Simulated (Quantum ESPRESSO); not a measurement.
# Structure of LiCr₄GaS₈

LiCr₄GaS₈ (space group F4̄3m, No. 216), a = 9.990 Å. The picture shows the structure after relaxing cell and atoms with PBEsol with D3(BJ) dispersion in Quantum ESPRESSO.

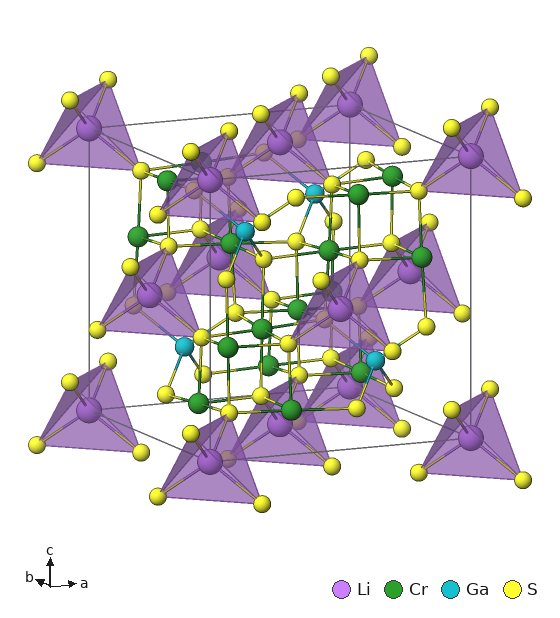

The Li atoms sit inside the shaded polyhedra. Thin lines mark the conventional cell. Atoms beyond the cell are drawn where they complete the neighbours of those inside.

Each Li has four S neighbours, 2.36 Å away, at the corners of a regular tetrahedron. Around each Cr lie six S, at the corners of an octahedron, 2.35–2.45 Å away. Around each Ga lie four S, at the corners of a regular tetrahedron, 2.31 Å away. No two LiS₄ tetrahedra have an atom in common. The CrS₆ octahedra share edges with one another. The bonds link all atoms into one three-dimensional net.

The conventional cell holds 4 formula units in 996.9 Å³, which makes a density of 3.61 g/cm³.

Cost of the run (Quantum ESPRESSO's pw.x, cell relaxation, PBEsol+D3(BJ), spin-polarised, LiCr4GaS8, 14 atoms, k-mesh 4×4×4, cutoff 612.3 eV): 23 min of wall time on 4 MPI ranks of Arm Neoverse V2, shared host.

[This study's Quantum ESPRESSO runs used version 7.5.]
